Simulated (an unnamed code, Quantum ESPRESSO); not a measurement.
**Ho (P6_3/mmc): faulty phonon inputs**

Aim: a sound run on Ho (P6_3/mmc), then inputs with one fault each.

Main program and level: Quantum ESPRESSO 7.5; DFT PBE, scalar-relativistic, plane waves, PseudoDojo norm-conserving, 4f in core pseudopotentials.

**1. Starting point**

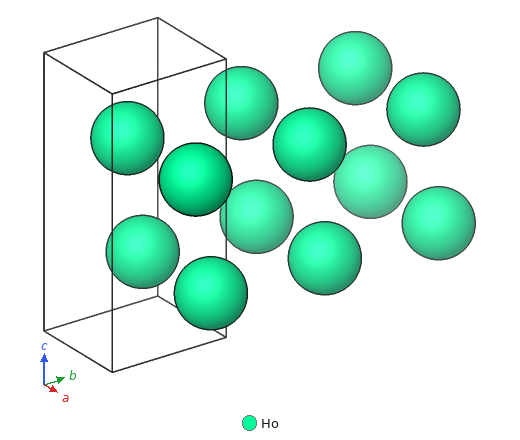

The starting structure, seen slightly off an axis (holmium green). 2×3×1 cells are drawn.

Coordinates:

```
CELL_PARAMETERS angstrom
3.56587 0.00000 0.00000
-1.78293 3.08813 0.00000
0.00000 0.00000 5.56003
ATOMIC_POSITIONS crystal
Ho 0.33333 0.66667 0.25000
Ho 0.66667 0.33333 0.75000
```

**2. Ground state**

The response is built on this ground state, so it is converged far tighter than an energy would need. Occupations are smeared.

The input, scf.in:

```
&CONTROL
  calculation = 'scf'
  prefix      = 'x'
  outdir      = './tmp'
  pseudo_dir  = './pseudo'
  tprnfor     = .true.
  tstress     = .true.
/
&SYSTEM
  ibrav       = 4
  celldm(1)   = 6.73851448
  celldm(3)   = 1.55923463
  nat         = 2
  ntyp        = 1
  ecutwfc     = 42.0
  occupations = 'smearing'
  smearing    = 'mv'
  degauss     = 0.02
/
&ELECTRONS
  conv_thr         = 1.0d-12
  mixing_beta      = 0.7
  electron_maxstep = 100
/
ATOMIC_SPECIES
 Ho    164.9303  Ho.upf
ATOMIC_POSITIONS crystal
 Ho     0.333333333   0.666666667   0.250000000
 Ho     0.666666667   0.333333333   0.750000000
K_POINTS automatic
 12 12 6 0 0 0
```

Started as:

```console
$ OMP_NUM_THREADS=1 mpirun -n 4 pw.x -nk 4 -in scf.in > scf.out
```

The log of the run:

```text
[banners, grids, parts of the stress and lines that vanish by symmetry left out]
Program PWSCF v.7.5
     bravais-lattice index     =            4
     lattice parameter (alat)  =       6.7385  a.u.
[...]
kinetic-energy cutoff     =      42.0000  Ry
     charge density cutoff     =     168.0000  Ry
     scf convergence threshold =      1.0E-12
[...]
Exchange-correlation= PBE
                           (   1   4   3   4   0   0   0)
[...]
24 Sym. Ops., with inversion, found (12 have fractional translation)
[...]
number of k points=    76  Marzari-Vanderbilt smearing, width (Ry)=  0.0200
[...]
End of self-consistent calculation
[...]
the Fermi energy is    10.4057 ev
!    total energy              =    -176.60595683 Ry
[...]
convergence has been achieved in   9 iterations
[...]
atom    1 type  1   force =    -0.00000000   -0.00000000    0.00000000
     atom    2 type  1   force =    -0.00000000   -0.00000000    0.00000000
     Total force =     0.000000     Total SCF correction =     0.000000
[...]
total   stress  (Ry/bohr**3)                   (kbar)     P=       -0.74
[...]
XML data file, charge density, pseudopotentials, collected wavefunctions

   JOB DONE.
```

It took 8.4 s on 4 MPI ranks of Arm Neoverse V2, shared host; 33 s of CPU time.

Read from the output:

* volume per atom: 30.61 Å³
* pressure: -0.07433 GPa
* gap on the k-mesh: 0 eV

The cell stands at -0.074 GPa, close enough for phonons.

**3. Linear response at Γ**

At q = 0 one unit cell holds all displacements; symmetry groups them into irreducible representations that are solved one by one. With smeared occupations no response to a homogeneous field can be asked.

The input, ph.in:

```
phonons
&INPUTPH
  prefix       = 'x'
  outdir       = './tmp'
  fildyn       = 'g.dyn'
  tr2_ph       = 1.0d-18
  alpha_mix(1) = 0.4
  nmix_ph      = 8
/
0.000000000 0.000000000 0.000000000
```

Started as:

```console
$ OMP_NUM_THREADS=1 mpirun -n 4 ph.x -nk 4 -in ph.in > ph.out
```

The log of the run:

```text
[banners, grids, parts of the stress and lines that vanish by symmetry left out]
[banner, memory and clock lines left out]
Program PHONON v.7.5

     ./tmp/x.save/

     IMPORTANT: XC functional enforced from input :
     Exchange-correlation= PBE
                           (   1   4   3   4   0   0   0)
     Any further DFT definition will be discarded
     Please, verify this is what you really want

     G-vector sticks info

     Reading collected, re-writing distributed wavefunctions in ./tmp/

     Number and degeneracy of irreps per q-point
       N         xq(1)         xq(2)         xq(3)   N irreps
       1   0.000000000   0.000000000   0.000000000       4
        1   2   1   2

     Calculation of q =    0.0000000   0.0000000   0.0000000

     phonons

     bravais-lattice index     =            4
     lattice parameter (alat)  =       6.7385  a.u.
     unit-cell volume          =     413.1755 (a.u.)^3
     number of atoms/cell      =            2
     number of atomic types    =            1
     kinetic-energy cut-off    =      42.0000  Ry
     charge density cut-off    =     168.0000  Ry
     convergence threshold     =      1.0E-18
     beta                      =       0.4000
     number of iterations used =            8
     Exchange-correlation= PBE
                           (   1   4   3   4   0   0   0)

     celldm(1)=    6.73851  celldm(2)=    0.00000  celldm(3)=    1.55923
     celldm(4)=    0.00000  celldm(5)=    0.00000  celldm(6)=    0.00000

     crystal axes: (cart. coord. in units of alat)
               a(1) = (  1.0000  0.0000  0.0000 )
               a(2) = ( -0.5000  0.8660  0.0000 )
               a(3) = (  0.0000  0.0000  1.5592 )

     reciprocal axes: (cart. coord. in units 2 pi/alat)
               b(1) = (  1.0000  0.5774 -0.0000 )
               b(2) = (  0.0000  1.1547  0.0000 )
               b(3) = (  0.0000 -0.0000  0.6413 )

     Atoms inside the unit cell:

     Cartesian axes

     site n.  atom      mass           positions (alat units)
        1  Ho    164.9303   tau(    1) = (   -0.00000    0.57735    0.38981  )
        2  Ho    164.9303   tau(    2) = (    0.50000    0.28868    1.16943  )

     Computing dynamical matrix for
                    q = (   0.0000000   0.0000000   0.0000000 )

     25 Sym.Ops. (with q -> -q+G )

     G cutoff =  193.2315  (  15187 G-vectors)     FFT grid: ( 27, 27, 48)

     number of k points=    76  Marzari-Vanderbilt smearing, width (Ry)=  0.0200
                       cart. coord. in units 2pi/alat
        k(    1) = (   0.0000000   0.0000000   0.0000000), wk =   0.0023148
        k(    2) = (   0.0000000   0.0000000   0.1068900), wk =   0.0046296
        k(    3) = (   0.0000000   0.0000000   0.2137801), wk =   0.0046296
        [... further k-points left out ...]

     PseudoPot. # 1 for Ho read from file:
     ./pseudo/Ho.upf
     Pseudo is Norm-conserving + core correction, Zval = 11.0
     Using radial grid of 1866 points,  7 beta functions with:
                l(1) =   0
                l(2) =   0
                l(3) =   1
                l(4) =   1
                l(5) =   2
                l(6) =   2
                l(7) =   3

     Mode symmetry, D_6h(6/mmm) point group:

     Atomic displacements:
     There are    4 irreducible representations

     Representation     1      1 modes -  To be done

     Representation     2      2 modes -  To be done

     Representation     3      1 modes -  To be done

     Representation     4      2 modes -  To be done

     Alpha used in Ewald sum =   1.6000

     Representation #   1 mode #   1

     Self-consistent Calculation
      thresh= 1.000E-02 alpha_mix =  0.400 |ddv_scf|^2 =  3.983E-04
      thresh= 1.996E-03 alpha_mix =  0.400 |ddv_scf|^2 =  2.696E-04
      thresh= 1.642E-03 alpha_mix =  0.400 |ddv_scf|^2 =  5.832E-08
      thresh= 2.415E-05 alpha_mix =  0.400 |ddv_scf|^2 =  4.229E-09
      thresh= 6.503E-06 alpha_mix =  0.400 |ddv_scf|^2 =  3.270E-10
      thresh= 1.808E-06 alpha_mix =  0.400 |ddv_scf|^2 =  4.658E-12
      thresh= 2.158E-07 alpha_mix =  0.400 |ddv_scf|^2 =  7.644E-14
      thresh= 2.765E-08 alpha_mix =  0.400 |ddv_scf|^2 =  9.989E-15
      thresh= 9.995E-09 alpha_mix =  0.400 |ddv_scf|^2 =  1.123E-17
      thresh= 3.352E-10 alpha_mix =  0.400 |ddv_scf|^2 =  2.599E-18
      thresh= 1.612E-10 alpha_mix =  0.400 |ddv_scf|^2 =  9.344E-21

     End of self-consistent calculation

     Convergence has been achieved

     Representation #   2 modes #   2   3

     Self-consistent Calculation
      thresh= 1.000E-02 alpha_mix =  0.400 |ddv_scf|^2 =  1.725E-06
      thresh= 1.313E-04 alpha_mix =  0.400 |ddv_scf|^2 =  1.571E-07
      thresh= 3.964E-05 alpha_mix =  0.400 |ddv_scf|^2 =  2.665E-09
[...]
End of self-consistent calculation

     Convergence has been achieved

     Representation #   3 mode #   4

     Self-consistent Calculation
[...]
End of self-consistent calculation

     Convergence has been achieved

     Representation #   4 modes #   5   6

     Self-consistent Calculation
[...]
thresh= 5.091E-06 alpha_mix =  0.400 |ddv_scf|^2 =  1.399E-11
      thresh= 3.741E-07 alpha_mix =  0.400 |ddv_scf|^2 =  3.433E-12
      thresh= 1.853E-07 alpha_mix =  0.400 |ddv_scf|^2 =  1.296E-13
      thresh= 3.600E-08 alpha_mix =  0.400 |ddv_scf|^2 =  1.273E-15
      thresh= 3.569E-09 alpha_mix =  0.400 |ddv_scf|^2 =  5.720E-17
      thresh= 7.563E-10 alpha_mix =  0.400 |ddv_scf|^2 =  2.124E-18
      thresh= 1.458E-10 alpha_mix =  0.400 |ddv_scf|^2 =  5.924E-21

     End of self-consistent calculation

     Convergence has been achieved

     Number of q in the star =    1
     List of q in the star:
          1   0.000000000   0.000000000   0.000000000

     Diagonalizing the dynamical matrix

     q = (    0.000000000   0.000000000   0.000000000 )

 **************************************************************************
     freq (    1) =       0.008483 [THz] =       0.282971 [cm-1]
     freq (    2) =       0.008483 [THz] =       0.282971 [cm-1]
     freq (    3) =       0.009728 [THz] =       0.324491 [cm-1]
     freq (    4) =       2.031384 [THz] =      67.759689 [cm-1]
     freq (    5) =       2.031384 [THz] =      67.759689 [cm-1]
     freq (    6) =       3.488874 [THz] =     116.376324 [cm-1]
 **************************************************************************

     Mode symmetry, D_6h(6/mmm) point group:

     freq (   1-   1) =          0.3  [cm-1]   --> A_2u            I
     freq (   2-   3) =          0.3  [cm-1]   --> E_1u            I
     freq (   4-   5) =         67.8  [cm-1]   --> E_2g            R
     freq (   6-   6) =        116.4  [cm-1]   --> B_1g
```

Wall time 1.9 min (4 MPI ranks); 7.5 min of CPU time.

This step gave:

| Item | Value |
| --- | --- |
| largest acoustic frequency at the zone centre before the sum rule | 0.32 cm⁻¹ |
| highest optical zone-centre mode (no LO-TO term) | 116.4 cm⁻¹ |
| lowest optical zone-centre mode | 67.76 cm⁻¹ |

The acoustic modes at Γ come out as far as 0.3 cm⁻¹ from zero, where they should vanish, a small numerical error.

**4. Self-consistent run for the response: a cutoff typed in eV**

A fault is put into the input on purpose.

Changes to scf.in since step 2:

```diff
@@ -14,3 +14,3 @@
   ntyp        = 1
-  ecutwfc     = 42.0
+  ecutwfc     = 571
   occupations = 'smearing'
@@ -20,5 +20,5 @@
 &ELECTRONS
-  conv_thr         = 1.0d-12
+  conv_thr         = 1.0d-10
   mixing_beta      = 0.7
-  electron_maxstep = 100
+  electron_maxstep = 60
 /
```

Started as:

```console
$ OMP_NUM_THREADS=1 mpirun -n 4 pw.x -nk 4 -in scf.in > scf.out
```

The log of the run:

```text
[banners, grids, parts of the stress and lines that vanish by symmetry left out]
[banner, memory and clock lines left out]
Program PWSCF v.7.5

     G-vector sticks info

     bravais-lattice index     =            4
     lattice parameter (alat)  =       6.7385  a.u.
     unit-cell volume          =     413.1755 (a.u.)^3
     number of atoms/cell      =            2
     number of atomic types    =            1
     number of electrons       =        22.00
     number of Kohn-Sham states=           15
     kinetic-energy cutoff     =     571.0000  Ry
     charge density cutoff     =    2284.0000  Ry
     scf convergence threshold =      1.0E-10
     mixing beta               =       0.7000
     number of iterations used =            8  plain     mixing
     Exchange-correlation= PBE
                           (   1   4   3   4   0   0   0)

     celldm(1)=   6.738514  celldm(2)=   0.000000  celldm(3)=   1.559235
     celldm(4)=   0.000000  celldm(5)=   0.000000  celldm(6)=   0.000000

     crystal axes: (cart. coord. in units of alat)
               a(1) = (   1.000000   0.000000   0.000000 )
               a(2) = (  -0.500000   0.866025   0.000000 )
               a(3) = (   0.000000   0.000000   1.559235 )

     reciprocal axes: (cart. coord. in units 2 pi/alat)
               b(1) = (  1.000000  0.577350 -0.000000 )
               b(2) = (  0.000000  1.154701  0.000000 )
               b(3) = (  0.000000 -0.000000  0.641340 )

     PseudoPot. # 1 for Ho read from file:
     ./pseudo/Ho.upf
     Pseudo is Norm-conserving + core correction, Zval = 11.0

     atomic species   valence    mass     pseudopotential
     Ho               11.00   164.93030     Ho( 1.00)

     24 Sym. Ops., with inversion, found (12 have fractional translation)

   Cartesian axes

     site n.     atom                  positions (alat units)
         1        Ho     tau(   1) = (  -0.0000000   0.5773503   0.3898087  )
         2        Ho     tau(   2) = (   0.5000000   0.2886751   1.1694260  )

     number of k points=    76  Marzari-Vanderbilt smearing, width (Ry)=  0.0200
                       cart. coord. in units 2pi/alat
        k(    1) = (   0.0000000   0.0000000   0.0000000), wk =   0.0023148
        k(    2) = (   0.0000000   0.0000000   0.1068900), wk =   0.0046296
        k(    3) = (   0.0000000   0.0000000   0.2137801), wk =   0.0046296
        [... further k-points left out ...]

     Dense  grid:   761601 G-vectors     FFT dimensions: ( 108, 108, 160)

     Initial potential from superposition of free atoms

     starting charge      21.9920, renormalised to      22.0000
     Starting wfcs are   20 randomized atomic wfcs

     per-process dynamical memory:   815.3 Mb

     Self-consistent Calculation

     iteration #  1     ecut=   571.00 Ry     beta= 0.70
     Davidson diagonalization with overlap
     ethr =  1.00E-02,  avg # of iterations =  2.8

     Threshold (ethr) on eigenvalues was too large:
     Diagonalizing with lowered threshold

     Davidson diagonalization with overlap
```

Wall time 90 s (4 MPI ranks).

The run was cut off at its time limit.

The fault: a cutoff typed in eV.

pw.x reads Rydberg, so the basis is 13.6 times higher in energy and about 50 times larger than meant.

**5. Linear response at Γ: no wavevector line**

It starts from a fresh copy of the ground state of step 2.

The input, ph.in:

```
phonons
&INPUTPH
  prefix       = 'x'
  outdir       = './tmp'
  fildyn       = 'b.dyn'
  tr2_ph       = 1.0d-18
  alpha_mix(1) = 0.4
  nmix_ph      = 8
/
```

Started as:

```console
$ OMP_NUM_THREADS=1 mpirun -n 4 ph.x -nk 4 -in ph.in > ph.out
```

The log of the run:

```text
[banner, memory and clock lines left out]
Program PHONON v.7.5

 %%%%%%%%%%%%%%%%%%%%%%%%%%%%%%%%%%%%%%%%%%%%%%%%%%%%%%%%%%%%%%%%%%%%%%%%%%%%%%
     Error in routine phq_readin (1):
     reading xq
 %%%%%%%%%%%%%%%%%%%%%%%%%%%%%%%%%%%%%%%%%%%%%%%%%%%%%%%%%%%%%%%%%%%%%%%%%%%%%%

     stopping ...
[abort message of the MPI launcher left out]
[abort message of the MPI launcher left out]
```

Elapsed: 0.5 s, on 4 MPI ranks.

The program refused the input: “Error in routine phq_readin (1): reading xq”.

The fault: no wavevector line.

Without ldisp the wavevector has to follow the namelist.

**6. Summary of results**

```json
{"A cutoff typed in eV (pw.x)": "cut off at the time limit", "No wavevector line (ph.x)": "refused: Error in routine phq_readin (1): reading xq"}
```

What this shows: An error message ends the chain for no wavevector line. With a cutoff typed in eV the run met its time limit without a result.

[Host names and launcher messages were left out of these logs when they were recorded.]

[Logs are printed without paths, hosts, clocks, repeated set-up lines and the standing remarks that a program may print on its own settings, such as how far it seeks lower states.]

[Hosts, paths, dates, database ids (printed as entryN), source tags and the programs' standing remarks are cut or masked in the printed files.]
